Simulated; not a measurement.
# Self-trapping of an added hole in NiSO4 (Cmcm), part 2 of 2

Question: is an added hole in NiSO4 (Cmcm) a free carrier or a small polaron? The trial puts it on one Ni atom. The model is a cell of 48 host atoms; several levels of theory are compared, with their cost.

Plane-wave PAW DFT, PBEsol+U; relaxation of all atoms of a supercell at fixed charge in a uniform background; PAW set soft_1.

So far: Set-up; Relaxation with the hole, PBEsol+U (7 eV).

**2. Relaxation with the hole, PBEsol+U (7 eV) (continued)**

The steps of the relaxation:

| step | energy less that of the first step (eV) | largest force component (eV/Å) |
| --- | --- | --- |
| 1 | 0.0000 | 3.9608 |
| 2 | -0.8567 | 2.5168 |
| 3 | -1.4527 | 0.0673 |
| 4 | -1.4533 | 0.0388 |
| 5 | -1.4547 | 0.0220 |

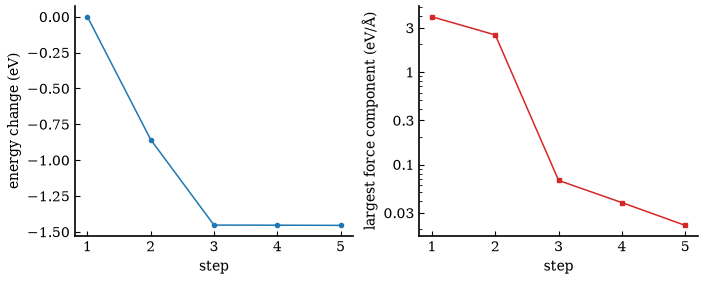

Energy and largest force along the relaxation.

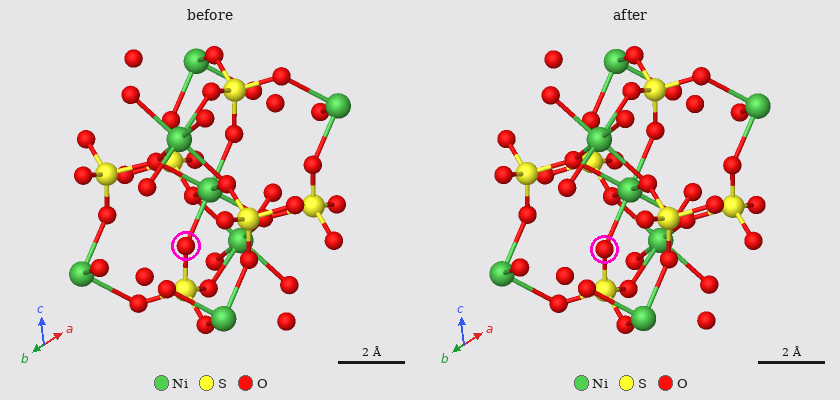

Before and after: the atoms that start within 5 Å of the centre. O45, which moves most, is ringed if it is among them. Bonds to atoms that aren't drawn are left out.

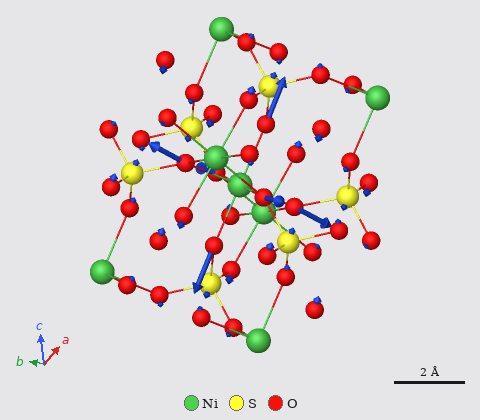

Displacements in the relaxation from the typed sites near the centre, exaggerated; the longest in the cell stands for 0.11 Å. Bonds to atoms that aren't drawn are left out.

The atoms that moved most (Å, from the sites as typed, ahead of the random displacement):

| atom | dx | dy | dz | length |
| --- | --- | --- | --- | --- |
| O45 | 0.000 | -0.109 | 0.024 | 0.112 |
| O40 | 0.001 | 0.108 | -0.025 | 0.111 |
| O31 | -0.070 | 0.004 | 0.080 | 0.106 |
| O26 | 0.069 | -0.004 | -0.080 | 0.106 |
| O20 | 0.068 | 0.005 | 0.080 | 0.105 |
| O21 | -0.069 | -0.005 | -0.080 | 0.105 |
| O42 | -0.001 | 0.018 | -0.013 | 0.023 |
| O35 | -0.002 | -0.018 | 0.013 | 0.022 |

The moves above count from the input, in which the atoms at the trial site were already displaced.

Neighbours of the ideal centre at the end:

| atom | distance (Å) |
| --- | --- |
| Ni4 | 0.001 |
| O40 | 2.015 |
| O45 | 2.017 |
| O21 | 2.104 |
| O31 | 2.105 |
| O26 | 2.106 |
| O20 | 2.106 |
| Ni6 | 3.160 |
| Ni7 | 3.161 |
| S12 | 3.196 |
| S13 | 3.198 |

The sizes of all changes add to about 0.8 μB, shared by more than 30 atoms in effect: the carrier has spread out.

**3. The states that it is compared with**

Its energy has a meaning only beside the cell without the carrier and the carrier left in the undistorted cell, under the same functional.

Times on 4 threads of Arm Neoverse V1, shared host:

| charge | start | kind | largest change of a moment (μB) | time |
| --- | --- | --- | --- | --- |
| 0 | ideal sites | relaxation | - | 45 s |
| +1 | the relaxed neutral cell | single point | 0.03 | 26 s |

**4. States in the gap, PBEsol+U (7 eV)**

A single point on the relaxed atoms asks for the levels and how far each is spread.

Input file qp1_M1_trap.U7/input.yaml:

```yaml
crystal:
  lattice:
    - [0.0, 7.86845165, 6.32186744]
    - [5.15690987, 1.2e-07, 6.32186729]
    - [5.15690987, 7.86845153, 1.6e-07]
  atoms:
    - { symbol: Ni, position: [-0.000102, 0.00021, 1.0e-05], spin: 2.0 }
    - { symbol: Ni, position: [-7.0e-05, 0.000116, 0.500037], spin: 2.0 }
    - { symbol: Ni, position: [0.499899, 0.500132, 7.8e-05], spin: 2.0 }
    - { symbol: Ni, position: [0.499933, 0.500146, 0.49994], spin: 3.0 }
    - { symbol: Ni, position: [0.249852, 0.250257, 0.250114], spin: -2.0 }
    - { symbol: Ni, position: [0.250012, 0.25008, 0.750132], spin: -2.0 }
    - { symbol: Ni, position: [0.74976, 0.7502, 0.250088], spin: -2.0 }
    - { symbol: Ni, position: [0.749919, 0.750116, 0.750026], spin: -2.0 }
    - { symbol: S, position: [0.050583, 0.698557, 0.301893] }
    - { symbol: S, position: [0.050645, 0.698349, 0.801849] }
    - { symbol: S, position: [0.550624, 0.198396, 0.301908] }
    - { symbol: S, position: [0.550634, 0.198292, 0.80194] }
    - { symbol: S, position: [0.449175, 0.802043, 0.198106] }
    - { symbol: S, position: [0.449135, 0.801909, 0.698297] }
    - { symbol: S, position: [0.949137, 0.301936, 0.198332] }
    - { symbol: S, position: [0.949052, 0.301984, 0.698341] }
    - { symbol: O, position: [0.010548, 0.240257, 0.023555] }
    - { symbol: O, position: [0.010438, 0.240339, 0.523538] }
    - { symbol: O, position: [0.510417, 0.740405, 0.023384] }
    - { symbol: O, position: [0.510546, 0.740264, 0.523522] }
    - { symbol: O, position: [0.489252, 0.260055, 0.476692] }
    - { symbol: O, position: [0.489353, 0.259928, 0.976692] }
    - { symbol: O, position: [0.989325, 0.759958, 0.476755] }
    - { symbol: O, position: [0.989213, 0.760084, 0.976624] }
    - { symbol: O, position: [0.225627, 0.523759, 0.240424] }
    - { symbol: O, position: [0.225704, 0.523631, 0.740351] }
    - { symbol: O, position: [0.725647, 0.023635, 0.240451] }
    - { symbol: O, position: [0.725709, 0.023565, 0.74043] }
    - { symbol: O, position: [0.274079, 0.976736, 0.259646] }
    - { symbol: O, position: [0.274117, 0.976735, 0.75968] }
    - { symbol: O, position: [0.774101, 0.476724, 0.259804] }
    - { symbol: O, position: [0.773996, 0.47679, 0.759709] }
    - { symbol: O, position: [0.097058, 0.350196, 0.149882] }
    - { symbol: O, position: [0.096861, 0.350115, 0.650248] }
    - { symbol: O, position: [0.597111, 0.850232, 0.149725] }
    - { symbol: O, position: [0.596888, 0.850347, 0.650032] }
    - { symbol: O, position: [0.098113, 0.846529, 0.154161] }
    - { symbol: O, position: [0.098373, 0.846109, 0.653891] }
    - { symbol: O, position: [0.598039, 0.346447, 0.154268] }
    - { symbol: O, position: [0.597825, 0.346284, 0.654237] }
    - { symbol: O, position: [0.402909, 0.15, 0.35009] }
    - { symbol: O, position: [0.402819, 0.149835, 0.850333] }
    - { symbol: O, position: [0.902741, 0.650386, 0.350084] }
    - { symbol: O, position: [0.90281, 0.650059, 0.850163] }
    - { symbol: O, position: [0.401624, 0.654269, 0.346025] }
    - { symbol: O, position: [0.401434, 0.65413, 0.846214] }
    - { symbol: O, position: [0.901218, 0.154346, 0.346418] }
    - { symbol: O, position: [0.901172, 0.154257, 0.846333] }
  host:
    repeats: [1, 1, 1]
    atoms:
      - { symbol: Ni, position: [0.0, 0.0, 0.0], spin: 2.0 }
      - { symbol: Ni, position: [0.0, 0.0, 0.5], spin: 2.0 }
      # ... 46 more atoms of the perfect host
total_charge: 1
basis:
  ecutwfc: 420
  xc_grid: 2
hamiltonian:
  xc: pbesol
  hubbard:
    sites: [{ species: Ni, l: d, u_eff: 7.0 }]
    projectors: ortho-atomic
  pseudopotentials: { kind: paw, paw: { folder: soft_1 }, xc_functional: pbe }
kpoints:
  mp_grid: { grid: [1, 1, 1] }
magnetization:
  spin_polarized: true
  initial_magnetization: 1
  spin_locking: { lock_magnetization: hard }
scf:
  occupations: { method: fixed }
  max_iter: 80
output:
  forces: true
  charged_corrections:
    epsilon: [3.57, 3.52, 3.46]
    static_epsilon: [9.04, 6.09, 6.06]
    defect_position: [0.5, 0.5, 0.5]
  eigenvalues: true
  eigenstates: { localisation: true }
  populations: true
  efg: {}
  write_density: true
  write_potential: true
  volumetric_format: npy
checkpoint:
  read: "../qp1_M1_trap.U7relax.run"
  write: "../qp1_M1_trap.U7.run"
  compress: false
  write_wavefunctions: true
  write_every: 100000
```

Launch:

```console
$ dft run input.yaml --threads 4 --pin off --max-ram 9420MiB --backend cpu --events-out ev --progress --plain --runs-dir out
```

Numbers of over 12 decimals in the logs are rounded to 6 here.

Output:

```text
[...]
Crystal: 48 atoms, lattice volume = 513.043 Å³
Basis set: ecut = 420 eV, 10043 PW (Γ), exchange–correlation on 144×120×128 points (8 copies of the dense FFT grid, shifted against one another)
Bands: 240, of which v1, the nominal top of the filled ones, is band 192 counted from 1 (191 counted from 0)
Symmetry: 1 space group operations
[...]
k-points: 1
[...]
Stability of the state it starts from, as read at its close in the collinear treatment: not read negative (Ritz values of 1 − χ₀K, real part plus size of imaginary part, from 0.11 to 0.13, by its mixing steps under no symmetry); [...]
Starting moments: Σ|m| = 17 μB on 8 of 48 sites; this step starts from the density that it was given
[...]
iter 1 solved again at ethr=1.23e-9 eV; its pass at ethr=1.53e-11 eV (dr2=4.72e-6 eV) is discarded
[...]
SCF iter   3: F=-71438.075468 eV  HF=-71438.075468 eV  |F-HF|=3.75e-8  |Δ(HF+E_count)|=   8.64e-7  Δρ=2.48e-6 (↑1.83e-6 ↓2.48e-6)  dr2=8.10e-8  dr2_m=2.80e-9  M=1.000 μB ∫|m|=16.028 μB  ethr=2.61e-11  ⟨swp⟩=10.0  Hψ=4150  notcnv=0
SCF 1 converged in 3 iterations: F = -71438.075468 eV  dr2 = 8.10e-8
[...]
SCF converged after 3 iterations
[...]
Magnetization: 1.0000 μB (192.0000 up, 191.0000 down)
Absolute magnetization: 16.0175 μB (∫|ρ↑−ρ↓|, with the PAW one-centre terms)
[...]
Per-site moments (μB) at R_I (Å): [(1.743218, 0.831787), (1.743098, 0.831610), (1.743149, 0.831698), [... 45 left out ...]
[...]
atom  21  O  V_zz =   +13.741854   η = 0.5336   by run symmetry: allowed
[...]
atom  26  O  V_zz =   +13.735012   η = 0.5317   by run symmetry: allowed
[...]
atom  31  O  V_zz =   +13.741687   η = 0.5318   by run symmetry: allowed
[...]
atom  40  O  V_zz =   +13.166403   η = 0.1919   by run symmetry: allowed
[...]
atom  45  O  V_zz =   +13.157397   η = 0.1919   by run symmetry: allowed
[...]
F Makov-Payne    = n/a  (the rows are of the electrons' constant alone; dft place-levels tells what screens the charge)
[...]
--- Band table (eV) ---
[...]
Occupation matrices written to <dir>
--- Löwdin populations: 48 sites ---
  site symbol       q [e]    m [muB]
     0     Ni     16.6594     1.7633
     1     Ni     16.6594     1.7632
  [... 1 atom left out ...]
     3     Ni     16.6593     1.7632
  [... 1 atom left out ...]
     5     Ni     16.6630    -1.7454
     6     Ni     16.6630    -1.7454
  [... 4 atoms left out ...]
    11      S      3.4413    -0.0051
  [... 7 atoms left out ...]
    19      O      6.8211     0.0183
    20      O      6.8213     0.0183
  [... 4 atoms left out ...]
    25      O      6.8210     0.0184
  [... 4 atoms left out ...]
    30      O      6.8212     0.0183
  [... 8 atoms left out ...]
    39      O      6.7651     0.0649
  [... 4 atoms left out ...]
    44      O      6.7651     0.0654
  [... 3 atoms left out ...]
  spilling = 0.012585 (of n_electrons = 383.000000)
[key lines of the parts left out:]
Free energy (F): -71438.075468 eV
Fermi energy:    6.107218 (↑ 6.107218, ↓ 5.887924) eV
```

It took 13 s on 4 threads of Arm Neoverse V1, shared host; peak memory 1 GiB; 47 s of CPU time.

From eigenstates.tsv, first k-point; energies on the run's zero. The participation number counts the atoms that a state is spread over, of 48; bands count from 0.

| spin | band | energy (eV) | occupation | participation | largest share on | share |
| --- | --- | --- | --- | --- | --- | --- |
| down | 185 | 5.644 | 1.00 | 21.0 | O34 | 0.06 |
| down | 186 | 5.738 | 1.00 | 29.7 | O36 | 0.06 |
| down | 187 | 5.739 | 1.00 | 29.7 | O42 | 0.06 |
| down | 188 | 5.871 | 1.00 | 33.8 | O22 | 0.04 |
| down | 189 | 5.885 | 1.00 | 33.6 | O19 | 0.03 |
| down | 190 | 5.888 | 1.00 | 24.9 | O21 | 0.05 |
| down | 191 | 6.213 | 0.00 | 33.7 | O42 | 0.04 |
| down | 192 | 9.879 | 0.00 | 3.0 | Ni2 | 0.41 |
| down | 193 | 9.879 | 0.00 | 3.0 | Ni1 | 0.41 |
| down | 194 | 9.923 | 0.00 | 5.5 | Ni2 | 0.21 |
| down | 195 | 10.063 | 0.00 | 6.0 | Ni1 | 0.21 |
| up | 186 | 5.688 | 1.00 | 28.3 | O38 | 0.06 |
| up | 187 | 5.689 | 1.00 | 28.3 | O45 | 0.06 |
| up | 188 | 5.809 | 1.00 | 28.0 | O42 | 0.05 |
| up | 189 | 5.809 | 1.00 | 29.0 | O19 | 0.05 |
| up | 190 | 5.848 | 1.00 | 24.8 | O26 | 0.05 |
| up | 191 | 6.107 | 1.00 | 34.8 | O45 | 0.04 |
| up | 192 | 9.784 | 0.00 | 2.9 | Ni5 | 0.42 |
| up | 193 | 9.784 | 0.00 | 2.9 | Ni6 | 0.41 |
| up | 194 | 9.896 | 0.00 | 5.5 | Ni5 | 0.22 |
| up | 195 | 10.036 | 0.00 | 6.0 | Ni5 | 0.21 |
| up | 196 | 10.124 | 0.00 | 3.3 | Ni6 | 0.39 |

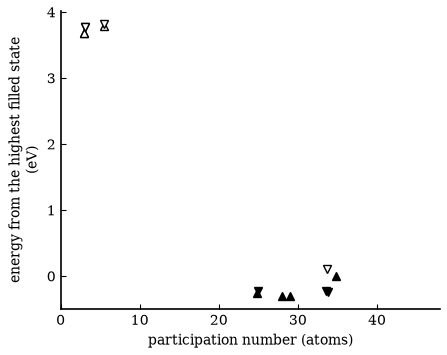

States next to the filling edge at the first k-point: energy against spread. Filled marks are occupied, open marks empty; triangles up and down are the spins.

Under PBEsol+U (7 eV) at the zone centre alone, the highest filled state is spin up, spread over 35 of 48 atoms, and the lowest empty one, 0.11 eV above it, is spin down, spread over 34 of 48 atoms.

Löwdin populations of the atoms near the centre, and their excess over far atoms of the same element, which can also hold differences between inequivalent host sites (the log counts sites from 0):

| atom | distance from the centre (Å) | electrons | excess |
| --- | --- | --- | --- |
| Ni4 | 0.00 | 16.659 | -0.002 |
| O40 | 2.01 | 6.765 | -0.036 |
| O45 | 2.02 | 6.765 | -0.036 |
| O21 | 2.10 | 6.821 | 0.021 |
| O31 | 2.11 | 6.821 | 0.020 |
| O26 | 2.11 | 6.821 | 0.020 |
| O20 | 2.11 | 6.821 | 0.020 |
| Ni6 | 3.16 | 16.663 | 0.002 |

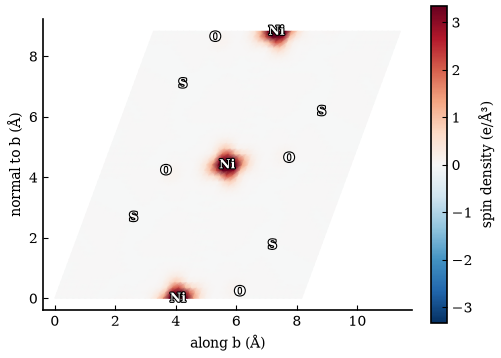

Spin density in the bc plane at fractional x = 0.500, through the centre, with atoms of Ni and S and O within 0.45 Å of it.

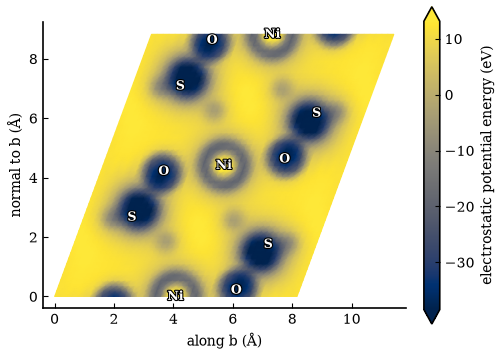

Electrostatic potential energy in the bc plane at fractional x = 0.500, through the centre, with atoms of Ni and S and O within 0.45 Å of it. With pseudopotentials it is smooth inside the atoms' cores, unlike the true potential.

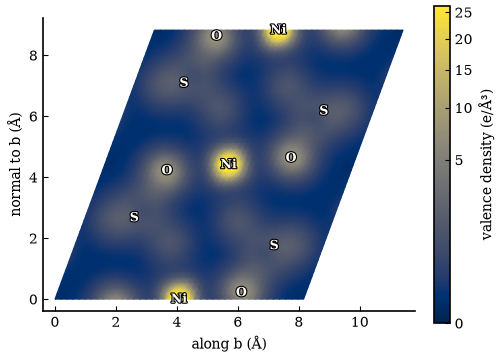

Valence density in the bc plane at fractional x = 0.500, through the centre, with atoms of Ni and S and O within 0.45 Å of it. It is the smooth field of the valence electrons, not physical close to the nuclei. The colour scale is stretched toward low values.

Uncorrected and at zero smearing, the relaxed cell and the carrier in the undistorted cell agree within 0.02 eV.

No level is given here: the program refused to align this charged cell with the host.

**5. Relaxing again with PBEsol+U (4 eV)**

U goes from 7.0 to 4.0 eV, from the same distorted start, to see how the trapping follows it.

Input file qp1_M1_trap.U4relax/input.yaml:

```yaml
crystal:
  lattice:
    - [0.0, 7.86845165, 6.32186744]
    - [5.15690987, 1.2e-07, 6.32186729]
    - [5.15690987, 7.86845153, 1.6e-07]
  atoms:
    - { symbol: Ni, position: [0.0, 0.0, 0.0], spin: 2.0 }
    - { symbol: Ni, position: [0.0, 0.0, 0.5], spin: 2.0 }
[... 1 atom line left out ...]
    - { symbol: Ni, position: [0.5, 0.5, 0.5], spin: 3.0 }
[... 15 atom lines left out ...]
    - { symbol: O, position: [0.510659, 0.727477, 0.522766] }
    - { symbol: O, position: [0.489341, 0.272523, 0.477234] }
[... 4 atom lines left out ...]
    - { symbol: O, position: [0.239098, 0.522766, 0.727477] }
[... 13 atom lines left out ...]
    - { symbol: O, position: [0.593188, 0.354791, 0.645209] }
[... 4 atom lines left out ...]
    - { symbol: O, position: [0.406812, 0.645209, 0.354791] }
[... 2 atom lines left out ...]
    - { symbol: O, position: [0.901929, 0.152781, 0.847219] }
  host:
    repeats: [1, 1, 1]
    atoms:
      - { symbol: Ni, position: [0.0, 0.0, 0.0], spin: 2.0 }
      - { symbol: Ni, position: [0.0, 0.0, 0.5], spin: 2.0 }
      # ... 46 more atoms of the perfect host
total_charge: 1
basis:
  ecutwfc: 420
  xc_grid: 2
hamiltonian:
  xc: pbesol
  hubbard:
    sites: [{ species: Ni, l: d, u_eff: 4.0 }]
    projectors: ortho-atomic
  pseudopotentials: { kind: paw, paw: { folder: soft_1 }, xc_functional: pbe }
kpoints:
  mp_grid: { grid: [1, 1, 1] }
magnetization:
  spin_polarized: true
  initial_magnetization: 1
  spin_locking: { lock_magnetization: hard }
scf:
  occupations: { method: fixed }
  max_iter: 80
output:
  forces: true
  charged_corrections:
    epsilon: [3.57, 3.52, 3.46]
    static_epsilon: [9.04, 6.09, 6.06]
    defect_position: [0.5, 0.5, 0.5]
relax:
  f_tol: 0.025
  max_steps: 60
  random_displacement: { amplitude: 0.02, seed: 5013 }
checkpoint:
  write: "../qp1_M1_trap.U4relax.run"
  compress: false
  write_wavefunctions: true
  write_every: 100000
```

The job ended after 87 s (4 threads; peak memory 1 GiB; 5.7 min of CPU time).

The relaxation took 6 steps and gained 1.27 eV from the distorted start.

From the single point at the end of this step. The sizes of all changes add to about 0.8 μB, shared by more than 30 atoms in effect: the carrier has spread out.

No level is given here: the program refused to align this charged cell with the host.

**6. All levels of theory side by side**

| level of theory | atoms | atoms that share the moment | localised | time for the trial state |
| --- | --- | --- | --- | --- |
| PBEsol+U (7 eV) | relaxed | more than 30 | no | 83 s |
| PBEsol+U (4 eV) | relaxed | more than 30 | no | 1.7 min |

**7. Results**

```json
{
 "carrier localised (PBEsol+U (7 eV))": "no",
 "carrier localised (PBEsol+U (4 eV))": "no"
}
```

What this shows: With PBEsol+U (7 eV) the hole did not stay localised from this start: it is shared by more than 30 of the 48 atoms in effect. It spreads at every relaxed level of theory in the table. The host's magnetic order was assumed (antiferromagnetic in the unit cell, high spin) and need not be the ground state. The total moment is locked, so a carrier of the other spin direction was not tried. The point with the carrier in the undistorted cell ran without the search for lower states. One trial site was relaxed, so another site or form can lie lower. Limits: sampling at the zone centre alone can move energies of charged and open-shell states by tenths of an eV or more in cells of this size; the images are only 8.2 Å apart; gap and trapping depend on the U chosen (Ni d 7.0 eV).

[Logs are printed without paths, hosts, clocks, repeated set-up lines and the standing remarks that a program may print on its own settings, such as how far it seeks lower states.]

[Hosts, paths, dates, database ids (printed as entryN), source tags and the programs' standing remarks are cut or masked in the printed files.]

[For some hosts the program warned that the k-mesh of the response run may be too coarse for force constants and the static dielectric constant; such warnings are not shown here.]
